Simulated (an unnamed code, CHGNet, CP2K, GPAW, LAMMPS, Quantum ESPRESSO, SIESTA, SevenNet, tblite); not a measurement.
## Glassy 76SiO2-24K2O (mol %) (114 atoms) in Quantum ESPRESSO

How do the settings of Quantum ESPRESSO change the result for glassy 76SiO2-24K2O (mol %) (114 atoms)? A plane-wave run serves as the yardstick.

Main program and level: Quantum ESPRESSO 7.5; the method is named at each step.

## 1. Set-up

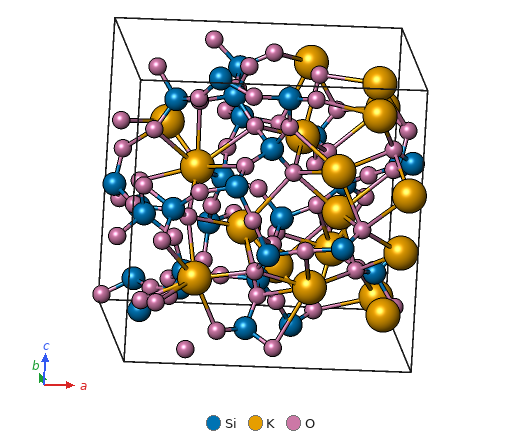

Start, viewed slightly off an axis; silicon blue, potassium orange, oxygen pink. Bonds to atoms that aren't drawn are left out. Some periodic images of atoms are drawn too.

The cell holds 114 atoms: 29 Si, 18 K and 67 O. Its edges and angles: a = 12.299 Å, b = 12.299 Å, c = 12.299 Å, α = 90.0°, β = 90.0°, γ = 90.0°. 114 atoms (29 Si, 18 K, 67 O) placed at random at 2.38 g/cm³, melted at 4000 K for 10 ps at fixed volume with the Morse and Coulomb pair potential with partial charges (Pedone, Malavasi, Menziani, Cormack and Segre, J. Phys. Chem. B 110, 11780 (2006)). Quenched from 4000 K to 300 K at 25 K/ps and fixed volume, held 10 ps at zero pressure, then minimised at fixed cell.

The yardstick, on the same geometry:

```
method                                           : Kohn-Sham DFT, PBE, PAW, plane waves (unnamed code); cutoff 420 eV, Γ point, fermi-dirac smearing of 0.05 eV; PAW set soft_2
r.m.s. force component                           : 0.9849 eV/Å
longest force                                    : 3.829 eV/Å
pressure                                         : 4.588 GPa
gap (highest filled to lowest empty level) : 2.135 eV
SCF cycles                                       : 9
time                                             : 38 s on 4 threads of Arm Neoverse V1, shared host
CPU time                                         : 2.4 min
```

## 2. PBE, sssp-1.3.0-efficiency, 60/480 Ry

Method: Kohn-Sham DFT, PBE, SSSP efficiency 1.3.0 pseudopotentials, plane waves.

pw.in

```
&control
  calculation = 'scf'
  pseudo_dir = './pseudo'
  outdir = './tmp'
  disk_io = 'none'
  tprnfor = .true.
  tstress = .true.
/
&system
  ibrav = 0
  nat = 114
  ntyp = 3
  ecutwfc = 60
  ecutrho = 480
  nosym = .true.
  occupations = 'smearing'
  smearing = 'fd'
  degauss = 0.003675
/
&electrons
  conv_thr = 5.7e-07
  electron_maxstep = 100
  mixing_beta = 0.4
  mixing_mode = 'plain'
  diagonalization = 'david'
/
ATOMIC_SPECIES
Si 28.085 Si.upf
K 39.098 K.upf
O 15.999 O.upf
CELL_PARAMETERS angstrom
12.29903 0.00000 0.00000
0.00000 12.29903 0.00000
0.00000 0.00000 12.29903
ATOMIC_POSITIONS crystal
Si 0.58402 0.63290 0.39146
Si 0.11988 0.97684 0.33943
Si 0.01006 0.78031 0.45872
Si 0.36591 0.09351 0.61464
Si 0.37912 0.46184 0.85818
Si 0.16153 0.33148 0.86432
Si 0.29324 0.14863 0.98352
Si 0.50178 0.51206 0.19957
Si 0.37832 0.69907 0.51213
Si 0.99107 0.26535 0.68137
Si 0.15704 0.16511 0.51194
Si 0.11656 0.98429 0.08238
Si 0.53787 0.14331 0.92262
Si 0.74009 0.02777 0.42176
Si 0.96990 0.50256 0.62246
Si 0.41612 0.71433 0.90317
Si 0.08145 0.37604 0.10278
Si 0.48634 0.06862 0.38093
Si 0.50068 0.28632 0.71075
Si 0.44736 0.31965 0.06541
Si 0.35437 0.86128 0.31699
Si 0.63709 0.63760 0.01360
Si 0.90095 0.47542 0.24439
Si 0.44973 0.86901 0.69533
Si 0.25833 0.76987 0.10202
Si 0.24339 0.54605 0.21009
Si 0.79856 0.66688 0.51439
Si 0.70658 0.86876 0.63191
Si 0.09491 0.54532 0.40891
K 0.60005 0.88971 0.16630
K 0.95846 0.00383 0.62373
K 0.75227 0.34260 0.48288
K 0.96517 0.24546 0.36784
K 0.25780 0.41621 0.61018
K 0.65422 0.24563 0.23403
K 0.90246 0.11299 0.17496
K 0.72242 0.14176 0.67101
K 0.63049 0.53654 0.70385
K 0.67814 0.86317 0.89736
K 0.84522 0.05400 0.89287
K 0.77753 0.78123 0.25670
K 0.24962 0.20804 0.25986
K 0.92590 0.75823 0.76832
K 0.17066 0.68161 0.70858
K 0.42348 0.35045 0.41657
K 0.88101 0.47620 0.91542
K 0.93745 0.73564 0.10199
O 0.58394 0.31710 0.62266
O 0.20636 0.66099 0.15614
O 0.61560 0.07303 0.40045
O 0.09339 0.36275 0.97111
O 0.39632 0.79779 0.59987
O 0.99994 0.48269 0.33905
O 0.53896 0.24050 0.01592
O 0.82496 0.37721 0.27198
O 0.16547 0.85850 0.07880
[... 54 atom lines left out ...]
O 0.97457 0.44808 0.13182
O 0.20193 0.53006 0.33350
O 0.87014 0.57152 0.56819
O 0.07252 0.26570 0.16234
K_POINTS gamma
```

Run with:

```bash
$ OMP_NUM_THREADS=1 mpirun -np 4 pw.x -in pw.in > output.txt
```

Output:

```text
Program PWSCF
     gamma-point specific algorithms are used
     one sub-group per band group will be used
     scalapack distributed-memory algorithm (size of sub-group:  2*  2 procs)
     Parallelization info
     sticks:   dense  smooth     PW     G-vecs:    dense   smooth      PW
     Min        5160    2580    644               557352   196972   24596
     Max        5161    2582    648               557355   196978   24597
     Sum       20641   10325   2585              2229411   787903   98385
     bravais-lattice index     =            0
     lattice parameter (alat)  =      23.2418  a.u.
     unit-cell volume          =   12554.7822 (a.u.)^3
     number of atoms/cell      =          114
     number of atomic types    =            3
     number of electrons       =       680.00
     number of Kohn-Sham states=          408
     kinetic-energy cutoff     =      60.0000  Ry
     charge density cutoff     =     480.0000  Ry
     scf convergence threshold =      5.7E-07
     mixing beta               =       0.4000
     number of iterations used =            8  plain     mixing
     Exchange-correlation= SLA  PW   PBX  PBC
                           (   1   4   3   4   0   0   0)
     crystal axes: (cart. coord. in units of alat)
               a(1) = (   1.000000   0.000000   0.000000 )
               a(2) = (   0.000000   1.000000   0.000000 )
               a(3) = (   0.000000   0.000000   1.000000 )
     reciprocal axes: (cart. coord. in units 2 pi/alat)
               b(1) = (  1.000000  0.000000  0.000000 )
               b(2) = (  0.000000  1.000000  0.000000 )
               b(3) = (  0.000000  0.000000  1.000000 )
     PseudoPot. # 1 for Si:
     Pseudo is Ultrasoft + core correction, Zval =  4.0
     PseudoPot. # 2 for K :
     Pseudo is Projector augmented-wave + core cor, Zval =  9.0
     PseudoPot. # 3 for O :
     Pseudo is Projector augmented-wave + core cor, Zval =  6.0
     atomic species   valence    mass     pseudopotential
     Si                4.00    28.08500     Si( 1.00)
     K                 9.00    39.09800     K ( 1.00)
     O                 6.00    15.99900     O ( 1.00)
     No symmetry found
   Cartesian axes
     number of k points=     1  Fermi-Dirac smearing, width (Ry)=  0.0037
                       cart. coord. in units 2pi/alat
        k(    1) = (   0.0000000   0.0000000   0.0000000), wk =   2.0000000
     Dense  grid:  1114706 G-vectors     FFT dimensions: ( 180, 180, 180)
     Smooth grid:   393952 G-vectors     FFT dimensions: ( 120, 120, 120)
     Initial potential from superposition of free atoms
     starting charge     679.6447, renormalised to     680.0000
     Starting wfcs are  528 randomized atomic wfcs
     Self-consistent Calculation
     iteration #  1     ecut=    60.00 Ry     beta= 0.40
     total energy              =   -5160.98520659 Ry
     estimated scf accuracy    <      30.70434521 Ry
     iteration #  2     ecut=    60.00 Ry     beta= 0.40
     total energy              =   -5168.00790766 Ry
     estimated scf accuracy    <       1.31834514 Ry
     iteration #  3     ecut=    60.00 Ry     beta= 0.40
     total energy              =   -5168.09073626 Ry
     estimated scf accuracy    <       0.49255563 Ry
     iteration #  4     ecut=    60.00 Ry     beta= 0.40
     total energy              =   -5168.14160258 Ry
     estimated scf accuracy    <       0.07747309 Ry
     iteration #  5     ecut=    60.00 Ry     beta= 0.40
     total energy              =   -5168.14123500 Ry
     estimated scf accuracy    <       0.01963330 Ry
     iteration #  6     ecut=    60.00 Ry     beta= 0.40
     total energy              =   -5168.14241794 Ry
     estimated scf accuracy    <       0.00211179 Ry
     iteration #  7     ecut=    60.00 Ry     beta= 0.40
     total energy              =   -5168.14322046 Ry
     estimated scf accuracy    <       0.00105936 Ry
     iteration #  8     ecut=    60.00 Ry     beta= 0.40
     total energy              =   -5168.14333428 Ry
     estimated scf accuracy    <       0.00007305 Ry
     iteration #  9     ecut=    60.00 Ry     beta= 0.40
     total energy              =   -5168.14336991 Ry
     estimated scf accuracy    <       0.00003883 Ry
     iteration # 10     ecut=    60.00 Ry     beta= 0.40
     total energy              =   -5168.14337747 Ry
     estimated scf accuracy    <       0.00000063 Ry
     iteration # 11     ecut=    60.00 Ry     beta= 0.40
     total energy              =   -5168.14337802 Ry
     estimated scf accuracy    <       0.00000058 Ry
     iteration # 12     ecut=    60.00 Ry     beta= 0.40
     End of self-consistent calculation
          k = 0.0000 0.0000 0.0000 ( 49193 PWs)   bands (ev):
   -26.3808 -26.2160 -26.1386 -25.9544 -25.8958 -25.8292 -25.7317 -25.6817
   -25.6349 -25.6156 -25.3843 -25.3754 -25.1913 -25.1692 -25.1565 -25.1369
   -24.4109 -24.2796 -17.6724 -17.5017 -17.3531 -17.3263 -17.2145 -17.1186
   -17.0354 -16.9578 -16.8593 -16.7783 -16.6868 -16.5965 -16.5451 -16.4211
   -16.3779 -16.3414 -16.2348 -16.1572 -16.1541 -16.1217 -16.0609 -15.9728
   -15.9404 -15.9019 -15.8465 -15.7811 -15.7368 -15.7169 -15.6566 -15.6315
   -15.6057 -15.5719 -15.5434 -15.5020 -15.4573 -15.2895 -15.2400 -15.2089
   -15.1317 -15.1136 -15.0292 -15.0209 -14.8960 -14.8505 -14.8008 -14.7510
   -14.6549 -14.5870 -14.0565 -14.0348 -14.0153 -14.0088 -13.9982 -13.8432
   -13.7060 -13.3375 -13.3126 -13.0936 -12.9542 -12.9145 -12.8291 -12.7466
   -12.6145 -12.4014 -12.3547 -12.2810 -11.8471 -10.0396  -9.9859  -9.8865
    -9.8272  -9.8066  -9.7663  -9.6496  -9.6439  -9.5915  -9.5583  -9.5480
[...]
9.9749  10.0123  10.0343  10.0943  10.1091  10.1533  10.1784  10.2434
    10.2685  10.3038  10.3482  10.3819  10.4317  10.4632  10.4831  10.5131
    10.5617  10.5853  10.6183  10.6806  10.7261  10.7807  10.7828  10.8036
    10.8612  10.8727  10.8925  10.9193  10.9528  10.9627  10.9978  11.0160
    11.0533  11.0642  11.0962  11.1214  11.1478  11.1740  11.2235  11.2664
     the Fermi energy is     5.2183 ev
!    total energy              =   -5168.14337817 Ry
     estimated scf accuracy    <       0.00000003 Ry
     smearing contrib. (-TS)   =      -0.00000000 Ry
     internal energy E=F+TS    =   -5168.14337817 Ry
     The total energy is F=E-TS. E is the sum of the following terms:
     one-electron contribution =   -2109.88319246 Ry
     hartree contribution      =    1391.75473798 Ry
     xc contribution           =    -895.17428963 Ry
     ewald contribution        =   -1920.88137193 Ry
     one-center paw contrib.   =   -1633.95926213 Ry
     convergence has been achieved in  12 iterations
     Forces acting on atoms (cartesian axes, Ry/au):
     atom    1 type  1   force =    -0.05550790    0.08205294   -0.00769497
     atom    2 type  1   force =     0.07588128   -0.05932652    0.01787961
     atom    3 type  1   force =     0.00730141   -0.04917767    0.04984936
     atom    4 type  1   force =     0.04170983    0.00764738   -0.05980257
     atom    5 type  1   force =     0.01105000   -0.06916986    0.05785255
     atom    6 type  1   force =     0.04418175   -0.03338550    0.06205669
     atom    7 type  1   force =     0.06405794    0.07248248   -0.01271234
     atom    8 type  1   force =    -0.02882468    0.05730278   -0.04064762
     atom    9 type  1   force =     0.05323068    0.03810568   -0.02217045
     atom   10 type  1   force =     0.06049792    0.03870094    0.00383870
     atom   11 type  1   force =     0.07388233    0.00939985    0.00953550
     atom   12 type  1   force =     0.07580339   -0.02248499    0.02266258
[...]
atom  110 type  3   force =     0.03468764    0.07240173    0.03900103
     atom  111 type  3   force =    -0.01555100    0.02773258   -0.06148424
     atom  112 type  3   force =     0.04674692   -0.01034585    0.04558884
     atom  113 type  3   force =    -0.04135657   -0.03634488    0.00508711
     atom  114 type  3   force =    -0.00589482   -0.08865165    0.03582053
     Total force =     0.725564     Total SCF correction =     0.000239
     Computing stress (Cartesian axis) and pressure
          total   stress  (Ry/bohr**3)                   (kbar)     P=       47.47
   0.00033749  -0.00005613   0.00004474           49.65       -8.26        6.58
  -0.00005613   0.00030320   0.00001292           -8.26       44.60        1.90
   0.00004474   0.00001292   0.00032735            6.58        1.90       48.15
     Message from routine punch:
     Nothing written, as per user request (disk_io='none')
```

Banners, paths, timers and routine set-up lines are dropped from the logs unmarked, and long logs keep their key lines alone; longer cuts are marked.

Against the reference:

```yaml
r_m_s_force_component: 1.009 eV/Å
r_m_s_difference_of_force_components: 35.43 meV/Å
longest_difference_of_force_vectors: 160.8 meV/Å
force_difference_over_r_m_s_force: 3.598 %
slope_of_forces_against_the_reference_s: 1.024
correlation_of_force_components: 0.9997
spacing_of_highest_filled_and_lowest_empty_level: 2.138 eV
gap_difference: 0.0026 eV
pressure: 4.747 GPa
pressure_difference: 0.1587 GPa
```

Length of the force difference by element (eV/Å):

```tsv
element	atoms	mean	most
K	18	0.0017	0.0031
O	67	0.056	0.16
Si	29	0.045	0.090
```

Levels nearest the highest filled one (eV from it): -1.13, -1.04, -0.98, -0.91, -0.87, -0.85, -0.65, -0.58, -0.56, -0.46, -0.17, 0.00, 2.14, 2.97, 3.34, 3.67, 3.81, 3.85, 4.12, 4.28, 4.42, 4.56, 4.66, 4.83.

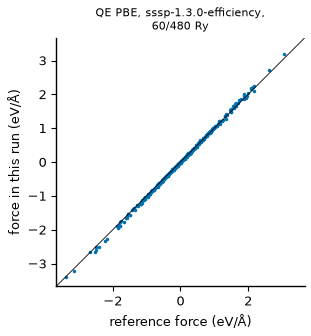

Force components against those of the reference; the line marks equality.

The surroundings of K31, picked at random, nearest first, numbered as they follow in the input and with coordinates relative to it.

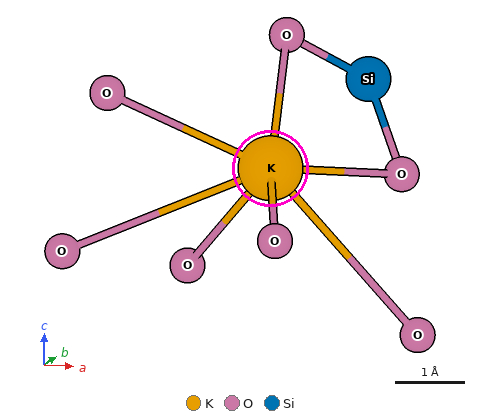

The atoms of the table, within 3.4 Å (arrows a, b, c point along x, y, z); some may hide others; the central atom is ringed.

```tsv
atom	x	y	z	distance (Å)	bonds	Fx	Fy	Fz (eV/Å)
K31	0.00	0.00	0.00	0.00	5	0.05	-0.08	-0.53
O107	-2.16	-1.06	1.19	2.69	6	1.53	0.83	2.22
O93	0.93	-2.49	-0.52	2.71	4	0.39	0.60	2.19
O86	1.18	2.47	-0.51	2.78	4	-1.10	-0.47	-0.15
O91	-0.55	2.31	1.49	2.80	4	-1.93	-1.76	1.20
O110	-1.79	1.44	-1.88	2.96	5	0.89	1.86	1.00
O82	-2.93	-0.84	-1.28	3.31	3	-0.14	-0.28	-0.11
Si10	0.40	3.22	0.71	3.32	4	1.56	1.00	0.10
O68	1.94	0.98	-2.56	3.36	4	-1.18	0.09	-0.36
```

Forces lie 3.6 % from the reference's.

## 3. PBE, sssp-1.3.0-efficiency, 35/280 Ry

Method: Kohn-Sham DFT, PBE, SSSP efficiency 1.3.0 pseudopotentials, plane waves.

Edit pw.in of step 2 so:

```diff
@@ -12,4 +12,4 @@
   ntyp = 3
-  ecutwfc = 60
-  ecutrho = 480
+  ecutwfc = 35
+  ecutrho = 280
   nosym = .true.
```

Output:

```text
[banner, memory and clock lines left out]
Program PWSCF
     gamma-point specific algorithms are used
     one sub-group per band group will be used
     bravais-lattice index     =            0
[... lines left out ...]
     total energy              =   -5160.45744834 Ry
[... lines left out ...]
     total energy              =   -5166.97413382 Ry
[... lines left out ...]
     total energy              =   -5167.02768578 Ry
[... lines left out ...]
     c_bands:  1 eigenvalues not converged
[... lines left out ...]
     total energy              =   -5167.06332376 Ry
[... lines left out ...]
     total energy              =   -5167.06332756 Ry
[... lines left out ...]
     the Fermi energy is     5.2123 ev
!    total energy              =   -5167.06332888 Ry
[... lines left out ...]
     smearing contrib. (-TS)   =      -0.00000000 Ry
     internal energy E=F+TS    =   -5167.06332888 Ry
     The total energy is F=E-TS. E is the sum of the following terms:
     one-electron contribution =   -2107.84625269 Ry
     hartree contribution      =    1390.89874591 Ry
     xc contribution           =    -895.04649990 Ry
     ewald contribution        =   -1920.88137196 Ry
     one-center paw contrib.   =   -1634.18795025 Ry
     convergence has been achieved in  10 iterations
     Forces acting on atoms (cartesian axes, Ry/au):
     atom    1 type  1   force =    -0.05545576    0.08209070   -0.00764498
     atom    2 type  1   force =     0.07598556   -0.05943144    0.01794309
     atom    3 type  1   force =     0.00748739   -0.04925446    0.04992393
[...]
atom  113 type  3   force =    -0.04141140   -0.03625254    0.00507496
     atom  114 type  3   force =    -0.00553976   -0.08828508    0.03539625
     Total force =     0.723904     Total SCF correction =     0.001346
     Computing stress (Cartesian axis) and pressure
          total   stress  (Ry/bohr**3)                   (kbar)     P=      -37.29
  -0.00023870  -0.00005562   0.00004436          -35.11       -8.18        6.53
  -0.00005562  -0.00027295   0.00001251           -8.18      -40.15        1.84
   0.00004436   0.00001251  -0.00024874            6.53        1.84      -36.59
     Message from routine punch:
     Nothing written, as per user request (disk_io='none')
```

Numbers from this run, and their distance from the reference:

| Item | Value |
| --- | --- |
| r.m.s. force component | 1.006 eV/Å |
| r.m.s. difference of force components | 32.59 meV/Å |
| longest difference of force vectors | 142.4 meV/Å |
| force difference over r.m.s. force | 3.309 % |
| slope of forces against the reference's | 1.022 |
| correlation of force components | 0.9997 |
| gap (highest filled to lowest empty level) | 2.128 eV |
| gap difference | -0.0075 eV |
| pressure | -3.728 GPa |
| pressure difference | -8.316 GPa |
| energy less the same-level run's | 128.9 meV/atom |
| r.m.s. force difference from the same-level run | 5.938 meV/Å |

This is a coarse setting, run to see what it loses.

Against the first run (3.6 %), the force difference from the reference is 3.3 %.

## 4. All runs compared

Differences are against the plane-wave reference, forces as r.m.s. over components; share is that over the reference's r.m.s. force, slope the least-squares factor from reference forces to these. Total energies of different programs have different zeros and aren't compared.

```tsv
run	Δ force, r.m.s. (meV/Å)	share (%)	slope	Δ pressure (GPa)	Δ gap (eV)	cores	CPU time	memory (GiB)
reference	-	-	-	-	-	4	2.4 min	2.6
QE PBE, sssp-1.3.0-efficiency, 60/480 Ry	35.4	3.60	1.024	0.159	0.0026	4	-	-
QE PBE, sssp-1.3.0-efficiency, 35/280 Ry (coarse)	32.6	3.31	1.022	-8.32	-0.0075	4	-	-
```

Rows marked coarse were listed beforehand as settings not expected to be converged; some can still land near the reference.

CPU time is summed over cores on a shared host, where runs went side by side, so it is rough.

Within one program, basis, potentials and functional, energies share a zero. Each run against its twin at the usual cutoff or grid and solver:

```tsv
run	twin	Δ energy (meV/atom)	Δ force, r.m.s. (meV/Å)
QE PBE, sssp-1.3.0-efficiency, 35/280 Ry	sssp-1.3.0-efficiency, 60/480 Ry	129	5.94
```

## 5. Results

```yaml
nearest_in_forces: QE PBE, sssp-1.3.0-efficiency, 35/280 Ry (coarse), 3.3 %
```

What this shows: PBE on plane waves or a grid with other potentials, cutoffs or grids, coarse settings apart, differs from the reference by 3.6 % (QE PBE, sssp-1.3.0-efficiency, 60/480 Ry) of the r.m.s. force; this holds the reference's own error, so differences of a few per cent don't tell which side is nearer the exact PBE result (QE's 60 Ry are 816 eV, against the reference's 420 eV). Runs with settings chosen to be coarse differ by 3.3 % (QE PBE, sssp-1.3.0-efficiency, 35/280 Ry), their programs' other errors included. PBE gaps agree with the reference's 2.14 eV within 0.008 eV. In pressure, QE PBE, sssp-1.3.0-efficiency, 35/280 Ry misses by -8.3 GPa, at the same functional; a cutoff this low leaves a large Pulay stress. The quench rate of 25 K/ps is many orders above laboratory rates, so the cell is likely richer in defects and strain than a real sample. The network of bonds at the start is that of the classical potential that made the cell, and needn't be the one that DFT or experiment would give. The reference's pressure of 4.6 GPa belongs to a cell and atoms that aren't relaxed at this level. The electronic-structure runs sample only Γ, in a cell whose shortest periodic width is 12 Å.

[Also dropped from logs without a mark: logging warnings of Python, and SIESTA's first energy breakdown and zero terms.]

[Logs are printed without paths, hosts, clocks, repeated set-up lines and the standing remarks that a program may print on its own settings, such as how far it seeks lower states.]

[Hosts, paths, dates, database ids (printed as entryN), source tags and the programs' standing remarks are cut or masked in the printed files.]
